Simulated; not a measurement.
# BeGa3: what changed settings do

The task: vary one input for BeGa3 at random, run each variation, and where one fails, undo its changes one group at a time.

Computed with an electronic-structure code (DFT PBE, scalar-relativistic, plane waves, PAW for the reference; the trials change it, as their inputs show, unless a step's input says otherwise).

5 further runs of the same task are left out: 1 for a known fault of the program, 1 that didn't finish, 3 set aside as unsound or not needed.

## 1. The structure to begin with

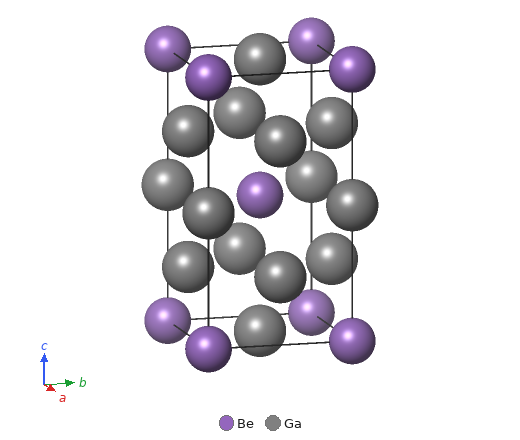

The starting structure, seen slightly off an axis (beryllium purple, gallium grey). Atoms on the faces are drawn again on the opposite ones. The cell drawn here is the conventional one.

Structure file:

```
Be Ga
1.0
    -2.04362    2.04362    3.79068
     2.04362   -2.04362    3.79068
     2.04362    2.04362   -3.79068
Be Ga
1 3
Direct
  0.00000 0.00000 0.00000
  0.75000 0.25000 0.50000
  0.25000 0.75000 0.50000
  0.50000 0.50000 0.00000
```

The structure comes from the Materials Project (structure only); it is used as listed.

## 2. The reference input

File input.yaml:

```yaml
crystal:
  lattice:
    - [-2.04362, 2.04362, 3.790685]
    - [2.04362, -2.04362, 3.790685]
    - [2.04362, 2.04362, -3.790685]
  atoms:
    - { symbol: Be, position: [0.0, 0.0, 0.0] }
    - { symbol: Ga, position: [0.75, 0.25, 0.5] }
    - { symbol: Ga, position: [0.25, 0.75, 0.5] }
    - { symbol: Ga, position: [0.5, 0.5, 0.0] }
basis:
  ecutwfc: 420
kpoints:
  mp_grid: { grid: [6, 6, 6] }
hamiltonian:
  xc: pbe
scf:
  occupations: { method: gaussian, width: 0.1 }
output:
  forces: true
  stress: true
  eigenvalues: true
```

It was run beforehand and gave: -2860.1918 eV/atom at zero smearing, pressure -0.05 GPa, largest force 0.000 eV/Å, no gap on the mesh, in 8 SCF cycles and 7 s.

Settings here are deliberately varied, not converged. Energies are extrapolated to zero smearing. Many trials also carry a cap on SCF cycles, which stays when other changes are undone.

## 3. Trial 1

File input.yaml:

```yaml
crystal:
  lattice:
    - [-2.04362, 2.04362, 3.790685]
    - [2.04362, -2.04362, 3.790685]
    - [2.04362, 2.04362, -3.790685]
  atoms:
    - { symbol: Be, position: [0.0, 0.0, 0.0] }
    - { symbol: Ga, position: [0.75, 0.25, 0.5] }
    - { symbol: Ga, position: [0.25, 0.75, 0.5], spin: 1.0 }
    - { symbol: Ga, position: [0.5, 0.5, 0.0] }
basis:
  ecutwfc: 420
kpoints:
  mp_grid: { kspacing: 0.87 }
hamiltonian:
  xc: lda
scf:
  occupations: { method: gaussian, width: 0.1 }
  lower_state_search: "off"
output:
  forces: true
  stress: true
  eigenvalues: true
  populations: true
magnetization:
  spin_polarized: true
```

Started as:

```console
$ dft run input.yaml --threads 1 --pin off --max-ram 1331MiB --backend cpu --events-out ev --progress --plain --runs-dir out
```

Output, cut to the lines that bear on the results:

```text
Warning: RAYON_NUM_THREADS=1 ignored (pool sized by the plan → 1); use --threads N
[...]
Pseudopotentials: kind: paw
Pseudopotential: Be, paw, valence charge 2, recommended cutoff 420 eV (normal), Be.paw
Pseudopotential: Ga, paw, valence charge 13, recommended cutoff 420 eV (normal), Ga.paw
Functional definition: SPW92
[...]
Crystal: 4 atoms, lattice volume = 63.325 Å³
Basis set: ecut = 420 eV, 1233 PW (Γ)
Bands: 26, of which v1, the nominal top of the filled ones, is band 21 counted from 1 (20 counted from 0)
Symmetry: 8 space group operations
Space group: I-4m2 (ITA 119), of the structure as read, at distance tolerance 4.0e-5 Å
Magnetic group: BNS 119.315 (UNI 975), of the structure as read, at distance tolerance 4.0e-5 Å
k-points: 6 of 27 (time reversal used)
[...]
Starting moments: Σ|m| = 1 μB on 1 of 4 sites
[...]
SCF iter   1: F=—  HF=-11207.806953 eV  |F-HF|=—  |Δ(HF+E_count)|=         —  Δρ=6.22e-2 (↑6.22e-2 ↓5.69e-2)  dr2=2.85e-1  dr2_m=1.99e0  M=0.178 μB ∫|m|=0.183 μB  β_m=0.30  ethr=6.79e-4  ⟨swp⟩=1.0  Hψ=1700  notcnv=0
[...]
spin=Collinear: Kerker preconditioning applied to the charge; magnetization (m = ρ↑ − ρ↓) channel mixes plain (no charge-response kernel on spin).
[...]
spin-set hold released at iteration 7 (site moments contracting): the magnetisation degrees of freedom join the quasi-Newton model from the next iteration; the mixer history was flushed
[...]
SCF iter  14: F=-11207.859874 eV  HF=-11207.859874 eV  |F-HF|=4.22e-10  |Δ(HF+E_count)|=   2.82e-9  Δρ=4.02e-7 (↑4.02e-7 ↓3.99e-7)  dr2=1.61e-10  dr2_m=2.33e-11  M=0.000 μB ∫|m|=0.000 μB  ethr=9.99e-12  ⟨swp⟩=1.2  Hψ=951  notcnv=0
WARN: the starting moments were not kept: the SCF closed with an absolute magnetisation of 3.9e-5 μB, where they sum to 1 μB in size (1 site). That is at most 0.1 of that sum. Measured as dr2_m measures the in/out step, that magnetisation stands 7.9e-11 eV from none, at or under the [...]
SCF converged after 14 iterations
Magnetization: 0.0000 μB (20.5000 up, 20.5000 down)
Absolute magnetization: 0.0000 μB (∫|ρ↑−ρ↓|, with the PAW one-centre terms)
Spin contamination: 0.0000 ħ² per cell (⟨S²⟩ above its minimum at these occupations)
Per-site moments (μB) at R_I (Å): [(8.825510962874182e-6, 1.1497364318557635), (5.802203012652958e-6, 1.1497364318557635), (5.90298150290665e-6, 1.1497364318557635), (3.724106715642911e-6, 1.1497364318557635)]
Free energy (F): -11207.859874 eV
[...]
E sigma→0 (E₀):  -11207.850743 eV
Entropy (-TS):   -0.018264 eV (-4.566 meV/atom)
Fermi energy:    9.847572 eV
[...]
--- Forces (eV/Å), atoms counted from 1 ---
  atom   1  Be    -0.00000000     0.00000000     0.00000000
  atom   2  Ga    -0.00000000     0.00000000     0.00000000
  atom   3  Ga     0.00000000     0.00000000     0.00000000
  atom   4  Ga    -0.00000000     0.00000000    -0.00000000
[...]
--- Stress (GPa, compression-positive) ---
        2.809010       0.000000       0.000000
        0.000000       2.809010      -0.000000
        0.000000       0.000000     -18.566335
  P = ⅓ Tr σ = -4.3161 GPa (-43.161 kbar)
--- Band table (eV; the first three rows and the last of 12) ---
[... band rows left out ...]
[...]
--- Löwdin populations: 4 sites ---
  site symbol       q [e]    m [muB]
     0     Be      0.6148     0.0000
     1     Ga     13.3567     0.0000
     2     Ga     13.3567     0.0000
     3     Ga     13.3380     0.0000
  spilling = 0.008143 (of n_electrons = 41.000000)
```

Wall time 6.9 s (1 thread of an x86-64 CPU, shared host); peak memory 0.33 GiB.

The run converges in 14 SCF iterations on 6 irreducible k-points: pressure -4.32 GPa, no gap on the mesh, cell moment 0.00 μB. It warns that the starting moments were lost.

## 4. Trial 2

input.yaml, as its differences from that of step 2:

```diff
@@ -12,2 +12,3 @@
   ecutwfc: 420
+  ecutrho_ratio: 6
 kpoints:
@@ -17,3 +18,3 @@
 scf:
-  occupations: { method: gaussian, width: 0.1 }
+  occupations: { method: cold, width: 0.051 }
 output:
```

Started as:

```console
$ dft run input.yaml --threads 1 --pin off --max-ram 1331MiB --backend cpu --events-out ev --progress --plain --runs-dir out
```

Output, cut to the lines that bear on the results:

```text
Warning: RAYON_NUM_THREADS=1 ignored (pool sized by the plan → 1); use --threads N
[...]
Pseudopotentials: kind: paw
Pseudopotential: Be, paw, valence charge 2, recommended cutoff 420 eV (normal), Be.paw
Pseudopotential: Ga, paw, valence charge 13, recommended cutoff 420 eV (normal), Ga.paw
Functional definition: PBE
[...]
Crystal: 4 atoms, lattice volume = 63.325 Å³
Basis set: ecut = 420 eV, 1233 PW (Γ), exchange–correlation on 80×80×80 points (8 copies of the dense FFT grid, shifted against one another)
Bands: 25, of which v1, the nominal top of the filled ones, is band 21 counted from 1 (20 counted from 0)
Symmetry: 16 space group operations
Space group: I4/mmm (ITA 139), of the structure as read, at distance tolerance 4.0e-5 Å
k-points: 30 of 216
[...]
SCF iter   1: F=—  HF=-11440.768429 eV  |F-HF|=—  |Δ(HF+E_count)|=         —  Δρ=1.79e-3  dr2=1.35e-3  ethr=1.77e-3  ⟨swp⟩=5.4  Hψ=3143  notcnv=0
[...]
SCF converged after 8 iterations
Stability not checked: this state was not tested for a lower state beside it, because cold or Methfessel-Paxton smearing, or corrected tetrahedra, fill the levels in a way that the test cannot read (fill_not_monotonic; see scf.lower_state_search)
Free energy (F): -11440.766531 eV
[...]
E sigma→0 (E₀):  -11440.765912 eV
Entropy (-TS):   -0.001857 eV (-0.464 meV/atom)
Fermi energy:    10.012777 eV
[...]
--- Forces (eV/Å), atoms counted from 1 ---
  atom   1  Be    -0.00000000     0.00000000     0.00000000
  atom   2  Ga     0.00000000    -0.00000000     0.00000000
  atom   3  Ga     0.00000000    -0.00000000     0.00000000
  atom   4  Ga    -0.00000000     0.00000000    -0.00000000
[...]
--- Stress (GPa, compression-positive) ---
        0.133558       0.000000       0.000000
        0.000000       0.133558      -0.000000
        0.000000      -0.000000      -0.310825
  P = ⅓ Tr σ = -0.0146 GPa (-0.146 kbar)
--- Band table (eV; the first three rows and the last of 30) ---
[... band rows left out ...]
[...]
```

Wall time 5.5 s (1 thread of an x86-64 CPU, shared host); peak memory 0.39 GiB.

The run converges in 8 SCF iterations on 30 irreducible k-points: energy 0.32 meV per atom above the reference, pressure -0.01 GPa, no gap on the mesh.

## 5. Trial 3

input.yaml, as its differences from that of step 2:

```diff
@@ -13,3 +13,3 @@
 kpoints:
-  mp_grid: { grid: [6, 6, 6] }
+  mp_grid: { grid: [1, 1, 7], shift: [0, 0, 0.5] }
 hamiltonian:
```

Started as:

```console
$ dft run input.yaml --threads 1 --pin off --max-ram 1331MiB --backend cpu --events-out ev --progress --plain --runs-dir out
```

Output, cut to the lines that bear on the results:

```text
Warning: crystal.symmetry: narrowed to the stabiliser of the k-point mesh — unitary ops 16 → 8; excluded 8 operations that carry a point of the 1×1×7 mesh (shift [0, 0, 0.5]) off the mesh (the run samples exactly the mesh kpoints.mp_grid names, as under crystal.symmetry.detect: false, and [...]
Warning: RAYON_NUM_THREADS=1 ignored (pool sized by the plan → 1); use --threads N
[...]
Pseudopotentials: kind: paw
Pseudopotential: Be, paw, valence charge 2, recommended cutoff 420 eV (normal), Be.paw
Pseudopotential: Ga, paw, valence charge 13, recommended cutoff 420 eV (normal), Ga.paw
Functional definition: PBE
[...]
Crystal: 4 atoms, lattice volume = 63.325 Å³
Basis set: ecut = 420 eV, 1233 PW (Γ), exchange–correlation on 64×64×64 points (8 copies of the dense FFT grid, shifted against one another)
Bands: 25, of which v1, the nominal top of the filled ones, is band 21 counted from 1 (20 counted from 0)
Symmetry: 8 space group operations
k-points: 4 of 7
[...]
SCF iter   1: F=—  HF=-11437.614882 eV  |F-HF|=—  |Δ(HF+E_count)|=         —  Δρ=1.25e-2  dr2=1.71e-1  ethr=1.77e-3  ⟨swp⟩=5.0  Hψ=411  notcnv=0
[...]
SCF iter   8: F=-11437.574303 eV  HF=-11437.574303 eV  |F-HF|=4.87e-9  |Δ(HF+E_count)|=   9.18e-9  Δρ=7.20e-6  dr2=2.53e-8  ethr=2.44e-10  ⟨swp⟩=4.2  Hψ=386  notcnv=0
[...]
SCF converged after 8 iterations
Free energy (F): -11437.574303 eV
[...]
E sigma→0 (E₀):  -11437.559706 eV
Entropy (-TS):   -0.029195 eV (-7.299 meV/atom)
Fermi energy:    9.105744 eV
[...]
--- Forces (eV/Å), atoms counted from 1 ---
  atom   1  Be    -0.00000000    -0.00000000    -0.00000000
  atom   2  Ga     0.00000000    -0.00000000     0.00000000
  atom   3  Ga     0.00000000    -0.00000000     0.00000000
  atom   4  Ga    -0.00000000    -0.00000000    -0.00000000
[...]
--- Stress (GPa, compression-positive) ---
       -0.520693     -32.661476       0.000000
      -32.661476      -0.520693      -0.000000
        0.000000      -0.000000      27.339749
  P = ⅓ Tr σ = 8.7661 GPa (87.661 kbar)
--- Band table (eV) ---
  k-point 0: bands = ["-5.0872", "-5.0063", "-4.9834", "-4.9245", "-4.8939", "-4.8752", "-4.8467", "-4.7878", "-4.7306", "-4.6473", "-4.6328", "-4.6108", "-4.5507", "-4.5473", "-4.5324", "-1.4133", "8.1807", "8.2632", "8.9461", "9.1367", "9.2158", "10.2666", "10.8956", "12.0572", "12.1304"]
[...]
```

It took 1.6 s on 1 thread of an x86-64 CPU, shared host; peak memory 0.31 GiB.

The run converges in 8 SCF iterations on 4 irreducible k-points: energy 802 meV per atom above the reference, pressure 8.77 GPa, no gap on the mesh. It warns that the mesh lowers the symmetry.

(Part 1 of 2 ends here.)
